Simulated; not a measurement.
# Geometry relaxation, with input and output: Na4HCl5 (part 1 of 6)

- system: Na4HCl5 (slab, 20 atoms in the cell)
- method: DFT PBE, scalar-relativistic, plane waves, PAW, no spin polarisation

The structure derives from an entry of the Crystallography Open Database. The input holds or restrains some coordinates. Forces given for the steps count only the free coordinates. It belongs to a series of runs on one base structure; here: 2 HCl a cell, inverted, over a bridge Na-Na site.

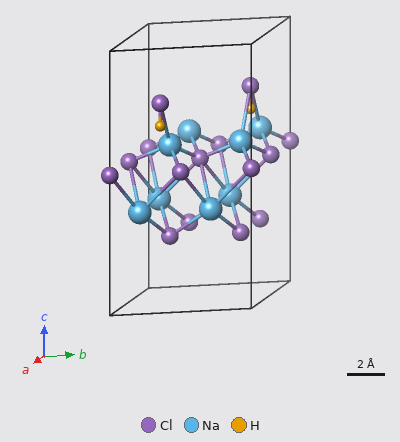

**Figure 1.** The structure as given in the input (ball-and-stick view of the cell of the calculation, with the vacuum cut short, seen slightly off an axis). An atom can appear more than once, as a periodic image.

### The input
```yaml
crystal:
  lattice:
    - [8.0547591285, 0.0, 0.0]
    - [-4.0273795643, 6.9756260266, 0.0]
    - [0.0, 0.0, 24.2153124665]
  atoms:
    - { symbol: Cl, position: [0.1666666667, 0.3333333333, 0.3303694723] }
    - { symbol: Cl, position: [0.1666666667, 0.8333333333, 0.3303694723] }
    - { symbol: Cl, position: [0.6666666667, 0.3333333333, 0.3303694723] }
    - { symbol: Cl, position: [0.6666666667, 0.8333333333, 0.3303694723] }
    - { symbol: Na, position: [0.3333333333, 0.1666666667, 0.3982674531] }
    - { symbol: Na, position: [0.3333333333, 0.6666666667, 0.3982674531] }
    - { symbol: Na, position: [0.8333333333, 0.1666666667, 0.3982674531] }
    - { symbol: Na, position: [0.8333333333, 0.6666666667, 0.3982674531] }
    - { symbol: Cl, position: [0.5, 0.5, 0.497418685] }
    - { symbol: Cl, position: [0.5, 0.0, 0.497418685] }
    - { symbol: Cl, position: [0.0, 0.5, 0.497418685] }
    - { symbol: Cl, position: [0.0, 0.0, 0.497418685] }
    - { symbol: Na, position: [0.6666666667, 0.3333333333, 0.5416340466] }
    - { symbol: Na, position: [0.6666666667, 0.8333333333, 0.5416340466] }
    - { symbol: Na, position: [0.1666666667, 0.3333333333, 0.5416340466] }
    - { symbol: Na, position: [0.1666666667, 0.8333333333, 0.5416340466] }
    - { symbol: Cl, position: [0.4166666667, 0.8333333333, 0.6540752965] }
    - { symbol: H, position: [0.4166666667, 0.8333333333, 0.6011005516] }
    - { symbol: Cl, position: [0.9166666667, 1.3333333333, 0.6540752965] }
    - { symbol: H, position: [0.9166666667, 1.3333333333, 0.6011005516] }
basis:
  ecutwfc: 420
kpoints:
  mp_grid: { grid: [2, 2, 1] }
hamiltonian:
  xc: pbe
scf:
  occupations: { method: gaussian, width: 0.05 }
output:
  forces: true
  eigenvalues: true
  write_density: true
  write_potential: true
  elf: true
  volumetric_format: npy
relax:
  adjacent_minimum: "off"
  f_tol: 0.04
  max_steps: 100
  constraints: [{ sites: [0, 1, 2, 3, 4, 5, 6, 7] }]
efield:
  axis: 3
  dipole_correction: true
  ramp_width: 0.04
```

Run as:
```bash
dft run input.yaml --threads 4 --pin off --max-ram 10240MiB --backend cpu --events-out ev --progress --plain --runs-dir out
```

### Output
```
Engine: dft, aarch64-unknown-linux-gnu
Pseudopotentials: kind: paw
Pseudopotential: Cl, paw, valence charge 7, recommended cutoff 420 eV (normal), Cl.paw
Pseudopotential: Na, paw, valence charge 9, recommended cutoff 420 eV (normal), Na.paw
Pseudopotential: H, paw, valence charge 1, recommended cutoff 420 eV (normal), H.paw
Functional definition: PBE
  parameter kappa = 0.804
  parameter beta = 0.06672455060314922
  exchange = pbe_x(kappa = kappa, mu = beta*pi^2/3)
  correlation = pbe_c(beta = beta)
Crystal: 20 atoms, lattice volume = 1360.585 Å³
Basis set: ecut = 420 eV, 26691 PW (Γ), exchange–correlation on 108×108×324 points (8 copies of the dense FFT grid, shifted against one another)
Bands: 92, of which v1, the nominal top of the filled ones, is band 72 counted from 1 (71 counted from 0)
Symmetry: 2 space group operations
Space group: P1 (ITA 1), of the structure as read, at distance tolerance 1.1e-4 Å
k-points: 4
Non-local potential: Cl, projectors of the file, l = 0: 2, l = 1: 2, l = 2: 2
Non-local potential: Na, projectors of the file, l = 0: 3, l = 1: 2, l = 2: 1
Non-local potential: H, projectors of the file, l = 0: 2, l = 1: 1
PAW form: soft (Blöchl's): semilocal exchange-correlation on the pseudo side does not see the compensation charge
PAW one-centre angular grid: Cl, 110 points (default); XC on 64 Gauss nodes
PAW one-centre angular grid: Na, 110 points (default); XC on 64 Gauss nodes
PAW one-centre angular grid: H, 110 points (default); XC on 64 Gauss nodes
Initial density: superposition of atomic densities (neutral atoms: chi_scale 0, normalization atom), corrected by the library's trained network
Initial wavefunctions: pseudopotential atomic-orbital guess
Functional: x = pbe(κ = 0.804, μ = 0.2195149727645171), c = pbe(β = 0.06672455060314922)
SCF iter   1: F=—  HF=-22740.447345 eV  |F-HF|=—  |Δ(HF+E_count)|=         —  Δρ=4.82e-3  dr2=3.81e0  ethr=1.77e-3  p=1.561 e·Å  D=2.08e-1 V/Å  ΔV_dip=-5.03 eV  dr2_dipole=1.64e0  V_vac-E_F(+/−)=3.05/8.07 eV  ⟨swp⟩=8.8  Hψ=1902  notcnv=0  defer=32
efield: sawtooth ramp at fractional position 0.9722 (placed from the atoms, in the widest stretch of the axis that holds none; the zero of the levels goes with the place), width 0.0400; the density the first Hamiltonian is built on has a dipole p = 1.561 e·Å; the dipole correction subtracts the counter field D = 2.08e-1 V/Å, which shifts the + side's vacuum level by -5.03 eV against the − side's; the planar-averaged density in the ramp window peaks in size at 1.2e-5 e/Å³
preconditioner: auto → Resta (q_TF=auto, 1.876 Å⁻¹)  ε∞=2.0  [insulator: Δε(μ)=0.510 eV  Ē_g=8.147 eV  σ=0.050 eV  W_gap=1.00  n_scr=176 (ndim 8)  ℏωp=8.3 eV  f_vac=0.606  D(μ)=0.00/eV (n_scr^D=0)  ε∞_Penn≈2.0  vacuum switching on, ρ_ref=4.8e-3 e/Å³]
SCF iter   2: F=—  HF=-22753.319201 eV  |F-HF|=—  |Δ(HF+E_count)|=    1.29e1  Δρ=5.65e-2  dr2=7.55e2  ethr=1.77e-3  p=2.899 e·Å  D=3.86e-1 V/Å  ΔV_dip=-9.34 eV  dr2_dipole=4.74e2  V_vac-E_F(+/−)=-0.29/9.05 eV  ⟨swp⟩=3.0  Hψ=567  notcnv=0  defer=47  recentre
preconditioner: auto → LDOS  [metal: Δε(μ)=0.033 eV  Ē_g=6.882 eV  σ=0.050 eV  W_gap=0.34  n_scr=176 (ndim 8)  ℏωp=8.3 eV  f_vac=0.609  D(μ)=63.54/eV (n_scr^D=574)  β→1.0]
SCF iter   3: F=—  HF=-22740.352689 eV  |F-HF|=—  |Δ(HF+E_count)|=    1.30e1  Δρ=4.48e-3  dr2=3.53e0  ethr=1.77e-3  p=1.594 e·Å  D=2.12e-1 V/Å  ΔV_dip=-5.13 eV  dr2_dipole=1.55e0  V_vac-E_F(+/−)=2.99/8.12 eV  ⟨swp⟩=3.0  Hψ=566  notcnv=0  defer=38
SCF iter   4: F=—  HF=-22740.187729 eV  |F-HF|=—  |Δ(HF+E_count)|=   1.65e-1  Δρ=4.20e-3  dr2=3.14e0  ethr=1.77e-3  p=1.632 e·Å  D=2.17e-1 V/Å  ΔV_dip=-5.26 eV  dr2_dipole=1.44e0  V_vac-E_F(+/−)=2.97/8.22 eV  ⟨swp⟩=1.5  Hψ=428  notcnv=0  defer=40
SCF iter   5: F=—  HF=-22739.958962 eV  |F-HF|=—  |Δ(HF+E_count)|=   2.29e-1  Δρ=1.14e-3  dr2=1.57e-1  ethr=1.77e-3  p=1.783 e·Å  D=2.37e-1 V/Å  ΔV_dip=-5.74 eV  dr2_dipole=7.82e-2  V_vac-E_F(+/−)=2.58/8.33 eV  ⟨swp⟩=1.5  Hψ=322  notcnv=0  defer=40
SCF iter   6: F=—  HF=-22739.926782 eV  |F-HF|=—  |Δ(HF+E_count)|=   3.22e-2  Δρ=1.08e-3  dr2=8.34e-2  ethr=1.09e-4  p=1.912 e·Å  D=2.54e-1 V/Å  ΔV_dip=-6.16 eV  dr2_dipole=2.33e-2  V_vac-E_F(+/−)=2.21/8.37 eV  ⟨swp⟩=2.0  Hψ=517  notcnv=0  defer=55
SCF iter   7: F=—  HF=-22739.930364 eV  |F-HF|=—  |Δ(HF+E_count)|=   3.58e-3  Δρ=5.20e-4  dr2=4.63e-2  ethr=5.79e-5  p=1.911 e·Å  D=2.54e-1 V/Å  ΔV_dip=-6.15 eV  dr2_dipole=2.43e-2  V_vac-E_F(+/−)=2.21/8.36 eV  ⟨swp⟩=2.0  Hψ=338  notcnv=0  defer=55
SCF iter   8: F=—  HF=-22739.929518 eV  |F-HF|=—  |Δ(HF+E_count)|=   8.46e-4  Δρ=3.39e-4  dr2=4.83e-3  ethr=3.21e-5  p=1.920 e·Å  D=2.55e-1 V/Å  ΔV_dip=-6.18 eV  dr2_dipole=1.75e-4  V_vac-E_F(+/−)=2.19/8.38 eV  ⟨swp⟩=1.5  Hψ=330  notcnv=0  defer=55
SCF iter   9: F=—  HF=-22739.930421 eV  |F-HF|=—  |Δ(HF+E_count)|=   9.03e-4  Δρ=3.30e-4  dr2=9.82e-3  ethr=3.35e-6  p=1.929 e·Å  D=2.57e-1 V/Å  ΔV_dip=-6.21 eV  dr2_dipole=1.97e-3  V_vac-E_F(+/−)=2.17/8.38 eV  ⟨swp⟩=1.5  Hψ=353  notcnv=0  defer=55
SCF iter  10: F=—  HF=-22739.930554 eV  |F-HF|=—  |Δ(HF+E_count)|=   1.33e-4  Δρ=1.61e-4  dr2=1.09e-3  ethr=3.35e-6  p=1.938 e·Å  D=2.58e-1 V/Å  ΔV_dip=-6.24 eV  dr2_dipole=1.39e-6  V_vac-E_F(+/−)=2.14/8.39 eV  ⟨swp⟩=1.5  Hψ=330  notcnv=0  defer=55
SCF iter  11: F=—  HF=-22739.930775 eV  |F-HF|=—  |Δ(HF+E_count)|=   2.21e-4  Δρ=9.42e-5  dr2=6.61e-4  ethr=7.54e-7  p=1.946 e·Å  D=2.59e-1 V/Å  ΔV_dip=-6.27 eV  dr2_dipole=3.73e-4  V_vac-E_F(+/−)=2.12/8.39 eV  ⟨swp⟩=1.5  Hψ=335  notcnv=0  defer=55
SCF iter  12: F=—  HF=-22739.930830 eV  |F-HF|=—  |Δ(HF+E_count)|=   5.48e-5  Δρ=6.74e-5  dr2=4.78e-4  ethr=4.59e-7  p=1.952 e·Å  D=2.60e-1 V/Å  ΔV_dip=-6.29 eV  dr2_dipole=2.61e-4  V_vac-E_F(+/−)=2.10/8.39 eV  ⟨swp⟩=1.5  Hψ=346  notcnv=0  defer=55
SCF iter  13: F=—  HF=-22739.930846 eV  |F-HF|=—  |Δ(HF+E_count)|=   1.61e-5  Δρ=4.01e-5  dr2=2.41e-4  ethr=3.32e-7  p=1.959 e·Å  D=2.60e-1 V/Å  ΔV_dip=-6.31 eV  dr2_dipole=1.19e-4  V_vac-E_F(+/−)=2.09/8.39 eV  ⟨swp⟩=1.8  Hψ=355  notcnv=0  defer=55
SCF iter  14: F=-22739.930838 eV  HF=-22739.930846 eV  |F-HF|=8.06e-6  |Δ(HF+E_count)|=   2.58e-7  Δρ=9.13e-6  dr2=7.18e-6  ethr=2.78e-8  p=1.961 e·Å  D=2.61e-1 V/Å  ΔV_dip=-6.31 eV  dr2_dipole=2.80e-6  V_vac-E_F(+/−)=2.08/8.40 eV  ⟨swp⟩=27.0  Hψ=3782  notcnv=0
SCF 1 converged in 14 iterations: F = -22739.930838 eV  dr2 = 7.18e-6
  greatest PAW one-centre occupation: 0.999 electrons in one spin orbital (limit 2), on the Na atom at site 15 (counted from 0), in its partial waves of l = 0
relax step   1: F+E_penalty+E_count = -22739.93083811 eV  Δ(F+E_penalty+E_count) = +0.000e0 eV  max|allowed force component| = 1.054e0 eV/Å  Δτ_max = 0.0000 Å  (14 SCF iters, dr2 threshold 4.00e-5 eV, accepted)
Initial density: handed on by an earlier stage of this run
Initial wavefunctions: those handed on with the density
iter 1 solved again at ethr=2.56e-4 eV; its pass at ethr=3.10e-3 eV (dr2=3.69e-1 eV) is discarded
SCF iter   1: F=—  HF=-22740.113257 eV  |F-HF|=—  |Δ(HF+E_count)|=         —  Δρ=4.91e-3  dr2=3.78e-1  ethr=2.56e-4  p=1.961 e·Å  D=2.61e-1 V/Å  ΔV_dip=-6.31 eV  dr2_dipole=1.24e-1  V_vac-E_F(+/−)=2.10/8.41 eV  ⟨swp⟩=1.8  Hψ=1320  notcnv=0  defer=47
efield: sawtooth ramp at fractional position 0.9722 (handed on by an earlier solve), width 0.0400; the density the first Hamiltonian is built on has a dipole p = 1.961 e·Å; the dipole correction subtracts the counter field D = 2.61e-1 V/Å, which shifts the + side's vacuum level by -6.31 eV against the − side's; the planar-averaged density in the ramp window peaks in size at 1.4e-6 e/Å³
preconditioner: auto → LDOS  [metal: Δε(μ)=0.028 eV  Ē_g=7.708 eV  σ=0.050 eV  W_gap=0.29  n_scr=176 (ndim 8)  ℏωp=8.3 eV  f_vac=0.601  D(μ)=14.99/eV (n_scr^D=64)  β→1.0]
SCF iter   2: F=—  HF=-22740.085203 eV  |F-HF|=—  |Δ(HF+E_count)|=   2.81e-2  Δρ=1.68e-3  dr2=4.07e-2  ethr=2.56e-4  p=1.936 e·Å  D=2.58e-1 V/Å  ΔV_dip=-6.24 eV  dr2_dipole=2.85e-3  V_vac-E_F(+/−)=2.16/8.40 eV  ⟨swp⟩=2.2  Hψ=515  notcnv=0  defer=47
SCF iter   3: F=—  HF=-22740.083696 eV  |F-HF|=—  |Δ(HF+E_count)|=   1.51e-3  Δρ=8.46e-4  dr2=1.81e-2  ethr=2.82e-5  p=1.931 e·Å  D=2.57e-1 V/Å  ΔV_dip=-6.22 eV  dr2_dipole=1.06e-3  V_vac-E_F(+/−)=2.18/8.40 eV  ⟨swp⟩=2.0  Hψ=617  notcnv=0  defer=47
SCF iter   4: F=—  HF=-22740.080190 eV  |F-HF|=—  |Δ(HF+E_count)|=   3.51e-3  Δρ=3.69e-4  dr2=4.88e-3  ethr=1.25e-5  p=1.925 e·Å  D=2.56e-1 V/Å  ΔV_dip=-6.20 eV  dr2_dipole=7.46e-4  V_vac-E_F(+/−)=2.20/8.40 eV  ⟨swp⟩=2.0  Hψ=474  notcnv=0  defer=47
SCF iter   5: F=—  HF=-22740.079561 eV  |F-HF|=—  |Δ(HF+E_count)|=   6.29e-4  Δρ=1.68e-4  dr2=9.81e-4  ethr=3.39e-6  p=1.914 e·Å  D=2.55e-1 V/Å  ΔV_dip=-6.17 eV  dr2_dipole=5.00e-5  V_vac-E_F(+/−)=2.23/8.39 eV  ⟨swp⟩=2.0  Hψ=474  notcnv=0  defer=47
SCF iter   6: F=—  HF=-22740.079390 eV  |F-HF|=—  |Δ(HF+E_count)|=   1.70e-4  Δρ=6.99e-5  dr2=2.50e-4  ethr=6.81e-7  p=1.908 e·Å  D=2.54e-1 V/Å  ΔV_dip=-6.15 eV  dr2_dipole=1.17e-6  V_vac-E_F(+/−)=2.25/8.39 eV  ⟨swp⟩=2.0  Hψ=466  notcnv=0  defer=47
SCF iter   7: F=—  HF=-22740.079364 eV  |F-HF|=—  |Δ(HF+E_count)|=   2.59e-5  Δρ=3.10e-5  dr2=9.79e-5  ethr=1.74e-7  p=1.905 e·Å  D=2.53e-1 V/Å  ΔV_dip=-6.13 eV  dr2_dipole=2.11e-5  V_vac-E_F(+/−)=2.26/8.39 eV  ⟨swp⟩=2.0  Hψ=438  notcnv=0  defer=47
SCF iter   8: F=-22740.079359 eV  HF=-22740.079369 eV  |F-HF|=1.06e-5  |Δ(HF+E_count)|=   4.65e-6  Δρ=1.45e-5  dr2=1.31e-5  ethr=4.82e-8  p=1.904 e·Å  D=2.53e-1 V/Å  ΔV_dip=-6.13 eV  dr2_dipole=2.10e-6  V_vac-E_F(+/−)=2.26/8.39 eV  ⟨swp⟩=22.5  Hψ=3562  notcnv=0
SCF 2 converged in 8 iterations: F = -22740.079359 eV  dr2 = 1.31e-5
  greatest PAW one-centre occupation: 0.999 electrons in one spin orbital (limit 2), on the Na atom at site 14 (counted from 0), in its partial waves of l = 0
relax step   2: F+E_penalty+E_count = -22740.07935853 eV  Δ(F+E_penalty+E_count) = -1.485e-1 eV  max|allowed force component| = 1.363e-1 eV/Å  Δτ_max = 0.1951 Å  (8 SCF iters, dr2 threshold 6.94e-5 eV, accepted)
[... from here on the SCF iterations and repeated set-up lines of each step are left out, up to the last step ...]
SCF 3 converged in 12 iterations: F = -22740.176205 eV  dr2 = 2.93e-9
relax step   3: F+E_penalty+E_count = -22740.17620529 eV  Δ(F+E_penalty+E_count) = -9.685e-2 eV  max|allowed force component| = 4.142e-1 eV/Å  Δτ_max = 0.2000 Å  (12 SCF iters, accepted)
SCF 4 converged in 8 iterations: F = -22740.287864 eV  dr2 = 9.70e-7
relax step   4: F+E_penalty+E_count = -22740.28786429 eV  Δ(F+E_penalty+E_count) = -1.117e-1 eV  max|allowed force component| = 7.629e-1 eV/Å  Δτ_max = 0.1942 Å  (8 SCF iters, dr2 threshold 1.07e-5 eV, accepted)
SCF 5 converged in 6 iterations: F = -22740.414810 eV  dr2 = 9.17e-6
relax step   5: F+E_penalty+E_count = -22740.41480953 eV  Δ(F+E_penalty+E_count) = -1.269e-1 eV  max|allowed force component| = 2.512e-1 eV/Å  Δτ_max = 0.1908 Å  (6 SCF iters, dr2 threshold 1.00e-4 eV, accepted)
SCF 6 converged in 9 iterations: F = -22740.467008 eV  dr2 = 5.95e-6
relax step   6: F+E_penalty+E_count = -22740.46700841 eV  Δ(F+E_penalty+E_count) = -5.220e-2 eV  max|allowed force component| = 4.951e-1 eV/Å  Δτ_max = 0.1641 Å  (9 SCF iters, dr2 threshold 6.84e-6 eV, accepted)
SCF 7 converged in 6 iterations: F = -22740.507002 eV  dr2 = 5.57e-6
relax step   7: F+E_penalty+E_count = -22740.50700202 eV  Δ(F+E_penalty+E_count) = -3.999e-2 eV  max|allowed force component| = 7.342e-2 eV/Å  Δτ_max = 0.0698 Å  (6 SCF iters, dr2 threshold 2.66e-5 eV, accepted)
SCF 8 converged in 9 iterations: F = -22740.512912 eV  dr2 = 9.29e-8
relax step   8: F+E_penalty+E_count = -22740.51291245 eV  Δ(F+E_penalty+E_count) = -5.910e-3 eV  max|allowed force component| = 6.905e-2 eV/Å  Δτ_max = 0.0738 Å  (9 SCF iters, accepted)
SCF 9 converged in 10 iterations: F = -22740.522879 eV  dr2 = 9.57e-8
relax step   9: F+E_penalty+E_count = -22740.52287927 eV  Δ(F+E_penalty+E_count) = -9.967e-3 eV  max|allowed force component| = 5.226e-2 eV/Å  Δτ_max = 0.1237 Å  (10 SCF iters, accepted)
SCF 10 converged in 11 iterations: F = -22740.529376 eV  dr2 = 2.73e-8
relax step  10: F+E_penalty+E_count = -22740.52937640 eV  Δ(F+E_penalty+E_count) = -6.497e-3 eV  max|allowed force component| = 1.431e-1 eV/Å  Δτ_max = 0.1386 Å  (11 SCF iters, accepted)
SCF 11 converged in 6 iterations: F = -22740.536305 eV  dr2 = 3.32e-6
relax step  11: F+E_penalty+E_count = -22740.53630459 eV  Δ(F+E_penalty+E_count) = -6.928e-3 eV  max|allowed force component| = 1.359e-1 eV/Å  Δτ_max = 0.0812 Å  (6 SCF iters, dr2 threshold 1.17e-5 eV, accepted)
SCF 12 converged in 7 iterations: F = -22740.557767 eV  dr2 = 1.00e-6
relax step  12: F+E_penalty+E_count = -22740.55776701 eV  Δ(F+E_penalty+E_count) = -2.146e-2 eV  max|allowed force component| = 5.758e-2 eV/Å  Δτ_max = 0.1951 Å  (7 SCF iters, dr2 threshold 1.66e-5 eV, accepted)
SCF 13 converged in 10 iterations: F = -22740.579050 eV  dr2 = 5.58e-8
relax step  13: F+E_penalty+E_count = -22740.57904974 eV  Δ(F+E_penalty+E_count) = -2.128e-2 eV  max|allowed force component| = 4.843e-2 eV/Å  Δτ_max = 0.1951 Å  (10 SCF iters, accepted)
SCF 14 converged in 13 iterations: F = -22740.602397 eV  dr2 = 2.72e-8
relax step  14: F+E_penalty+E_count = -22740.60239654 eV  Δ(F+E_penalty+E_count) = -2.335e-2 eV  max|allowed force component| = 7.897e-2 eV/Å  Δτ_max = 0.1984 Å  (13 SCF iters, accepted)
SCF 15 converged in 9 iterations: F = -22740.645156 eV  dr2 = 3.31e-7
relax step  15: F+E_penalty+E_count = -22740.64515573 eV  Δ(F+E_penalty+E_count) = -4.276e-2 eV  max|allowed force component| = 1.123e-1 eV/Å  Δτ_max = 0.1948 Å  (9 SCF iters, dr2 threshold 4.41e-6 eV, accepted)
SCF 16 converged in 6 iterations: F = -22740.743324 eV  dr2 = 3.36e-6
relax step  16: F+E_penalty+E_count = -22740.74332380 eV  Δ(F+E_penalty+E_count) = -9.817e-2 eV  max|allowed force component| = 1.304e-1 eV/Å  Δτ_max = 0.1948 Å  (6 SCF iters, dr2 threshold 1.26e-5 eV, accepted)
SCF 17 converged in 7 iterations: F = -22740.924911 eV  dr2 = 4.67e-6
relax step  17: F+E_penalty+E_count = -22740.92491081 eV  Δ(F+E_penalty+E_count) = -1.816e-1 eV  max|allowed force component| = 1.172e-1 eV/Å  Δτ_max = 0.1911 Å  (7 SCF iters, dr2 threshold 1.70e-5 eV, accepted)
SCF 18 converged in 7 iterations: F = -22741.093830 eV  dr2 = 2.13e-6
relax step  18: F+E_penalty+E_count = -22741.09382969 eV  Δ(F+E_penalty+E_count) = -1.689e-1 eV  max|allowed force component| = 1.315e-1 eV/Å  Δτ_max = 0.1934 Å  (7 SCF iters, dr2 threshold 1.11e-5 eV, accepted)
SCF 19 converged in 7 iterations: F = -22741.119390 eV  dr2 = 4.41e-6
relax step  19: F+E_penalty+E_count = -22741.11939031 eV  Δ(F+E_penalty+E_count) = -2.556e-2 eV  max|allowed force component| = 2.045e-1 eV/Å  Δτ_max = 0.1931 Å  (7 SCF iters, dr2 threshold 1.40e-5 eV, accepted)
SCF 20 converged in 7 iterations: F = -22741.183313 eV  dr2 = 3.73e-5
relax step  20: F+E_penalty+E_count = -22741.18331306 eV  Δ(F+E_penalty+E_count) = -6.392e-2 eV  max|allowed force component| = 1.011e-1 eV/Å  Δτ_max = 0.2000 Å  (7 SCF iters, dr2 threshold 4.18e-5 eV, accepted)
SCF 21 converged in 9 iterations: F = -22741.230370 eV  dr2 = 2.29e-6
relax step  21: F+E_penalty+E_count = -22741.23037039 eV  Δ(F+E_penalty+E_count) = -4.706e-2 eV  max|allowed force component| = 3.534e-1 eV/Å  Δτ_max = 0.1972 Å  (9 SCF iters, dr2 threshold 2.49e-6 eV, accepted)
SCF 22 converged in 8 iterations: F = -22741.277939 eV  dr2 = 7.27e-6
relax step  22: F+E_penalty+E_count = -22741.27793882 eV  Δ(F+E_penalty+E_count) = -4.757e-2 eV  max|allowed force component| = 5.116e-2 eV/Å  Δτ_max = 0.1948 Å  (8 SCF iters, dr2 threshold 3.05e-5 eV, accepted)
SCF 23 converged in 11 iterations: F = -22741.295393 eV  dr2 = 4.46e-8
relax step  23: F+E_penalty+E_count = -22741.29539284 eV  Δ(F+E_penalty+E_count) = -1.745e-2 eV  max|allowed force component| = 1.128e-1 eV/Å  Δτ_max = 0.1975 Å  (11 SCF iters, accepted)
SCF 24 converged in 11 iterations: F = -22741.320220 eV  dr2 = 5.15e-8
relax step  24: F+E_penalty+E_count = -22741.32021971 eV  Δ(F+E_penalty+E_count) = -2.483e-2 eV  max|allowed force component| = 1.433e-1 eV/Å  Δτ_max = 0.1930 Å  (11 SCF iters, accepted)
SCF 25 converged in 7 iterations: F = -22741.340540 eV  dr2 = 1.89e-5
relax step  25: F+E_penalty+E_count = -22741.34053954 eV  Δ(F+E_penalty+E_count) = -2.032e-2 eV  max|allowed force component| = 7.914e-2 eV/Å  Δτ_max = 0.1944 Å  (7 SCF iters, dr2 threshold 2.05e-5 eV, accepted)
SCF 26 converged in 9 iterations: F = -22741.348465 eV  dr2 = 5.67e-7
relax step  26: F+E_penalty+E_count = -22741.34846540 eV  Δ(F+E_penalty+E_count) = -7.926e-3 eV  max|allowed force component| = 1.364e-1 eV/Å  Δτ_max = 0.1948 Å  (9 SCF iters, dr2 threshold 1.91e-6 eV, accepted)
SCF 27 converged in 8 iterations: F = -22741.364272 eV  dr2 = 3.06e-6
relax step  27: F+E_penalty+E_count = -22741.36427189 eV  Δ(F+E_penalty+E_count) = -1.581e-2 eV  max|allowed force component| = 2.709e-2 eV/Å  Δτ_max = 0.1949 Å  (8 SCF iters, dr2 threshold 5.68e-6 eV, accepted)
SCF 28 converged in 5 iterations: F = -22741.364274 eV  dr2 = 3.27e-8
```

Time and hardware: the PBE relaxation behind this (20 atoms in its input) took 6.5 min on 4 threads of Arm Neoverse V1, with a peak memory of 2.5 GiB. The host was shared with other jobs. The program was a development build.
